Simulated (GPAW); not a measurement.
Consider Si on a C site in HfC.

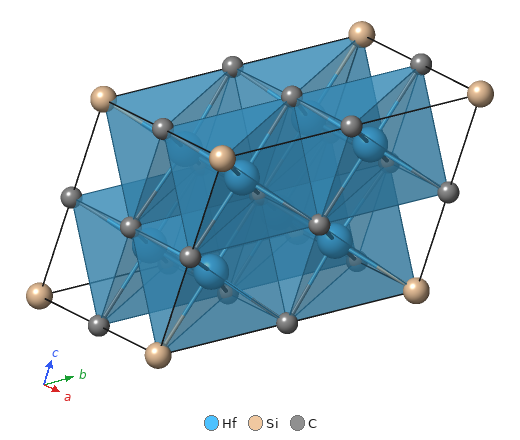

The structure (hafnium blue, silicon light orange, carbon grey). Bonds to atoms that aren't drawn are left out. Some periodic images of atoms are drawn too.

```cif
data_structure
_symmetry_space_group_name_H-M 'P 1'
_symmetry_Int_Tables_number 1
_cell_length_a 6.5761
_cell_length_b 6.5761
_cell_length_c 6.5761
_cell_angle_alpha 60.000
_cell_angle_beta 60.000
_cell_angle_gamma 60.000
_cell_volume 201.09
loop_
_atom_site_label
_atom_site_type_symbol
_atom_site_fract_x
_atom_site_fract_y
_atom_site_fract_z
_atom_site_occupancy
Hf1 Hf 0.25000 0.25000 0.25000 1
Hf2 Hf 0.26036 0.26036 0.73964 1
Hf3 Hf 0.26036 0.73964 0.26036 1
Hf4 Hf 0.73964 0.26036 0.26036 1
Hf5 Hf 0.26036 0.73964 0.73964 1
Hf6 Hf 0.73964 0.26036 0.73964 1
Hf7 Hf 0.73964 0.73964 0.26036 1
Hf8 Hf 0.75000 0.75000 0.75000 1
Si9 Si 0.00000 0.00000 0.00000 1
C10 C 0.00000 0.00000 0.50000 1
C11 C 0.00000 0.50000 0.00000 1
C12 C 0.50000 0.00000 0.00000 1
C13 C 0.00000 0.50000 0.50000 1
C14 C 0.50000 0.00000 0.50000 1
C15 C 0.50000 0.50000 0.00000 1
C16 C 0.50000 0.50000 0.50000 1
```

Absorber: atom 9, with 6 Hf at 2.42 Å (octahedral; the defect atom itself). Method: GPAW, PBE, excited-electron core hole (neutral cell), 16-atom cell with 6.6 Å between holes, 5×5×5 k points, dipole transitions, Gaussian full width 0.9 eV up to 4 eV, rising linearly to 3.5 eV at 25 eV, without spin-orbit coupling.

The database entry behind the starting cell differs from later determinations by our own check (about 0.2 % long), so it need not match the best structure at ambient conditions.

Q: What does the Si K edge look like?

Main maxima up to 24 eV above the zero (height): 0.7 eV (0.71), 2.0 eV (0.55), 3.7 eV (0.73), 5.4 eV (0.82), 8.2 eV (0.64) and 14.2 eV (2.61). A K edge sees empty p states on the absorber. The total-energy difference is 1848.82 eV. One term is added: -14.97 eV, since the hole is spin-paired here and a spin-polarised one costs that much less in the free atom (computed apart). The photon energy is then 1833.85 eV. The tabulated edge of the element is 1839 eV. The functional leaves an error of a few eV in such absolute values.

The Si K spectrum (energy from the lowest empty level; intensity scaled to a mean of 1 over the first 20 eV):

```tsv
E (eV)	intensity
-2.0	0.00
-0.5	0.11
1.0	0.65
2.5	0.40
4.0	0.68
5.5	0.81
7.0	0.33
8.5	0.62
10.0	0.86
11.5	1.35
13.0	1.97
14.5	2.54
16.0	1.58
17.5	0.90
19.0	0.42
20.5	0.49
22.0	0.50
23.5	0.36
25.0	0.29
26.5	0.31
```

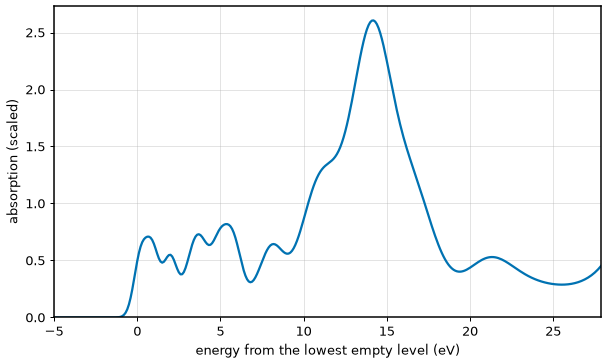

The Si K edge.

In so small a cell the defects form an ordered array, and no site is far from one. The mesh is coarse (0.23 Å⁻¹ between points), so small maxima may be mesh ripples.

Measured cost of the runs behind these results (GPAW, PBE, Hf8SiC7, 16 atoms, cutoff 400 eV), all on 4 MPI ranks of Arm Neoverse V1, shared host:

| run | k-mesh | spectrum's k-mesh | empty bands | core hole | wall time |
| --- | --- | --- | --- | --- | --- |
| SCF | 5×5×5 | – | – | – | 34 s |
| core-level spectrum | 4×4×4 | 5×5×5 | 136 | XCH | 79 s |

[Banner, clock and machine lines of the logs are left out without a mark of their own.]

[Logs are printed without paths, hosts, clocks, repeated set-up lines and the standing remarks that a program may print on its own settings, such as how far it seeks lower states.]

[Hosts, paths, dates, database ids (printed as entryN), source tags and the programs' standing remarks are cut or masked in the printed files.]

[Lists of maxima count a maximum above −3 eV only where it reaches 4 % of the highest in the window and stands out from its surroundings by 2 % of it (1.5 % where it reaches 55 %); shoulders and weaker maxima are passed over, and of the rest the first, up to two pre-edge ones and the few strongest are named.]
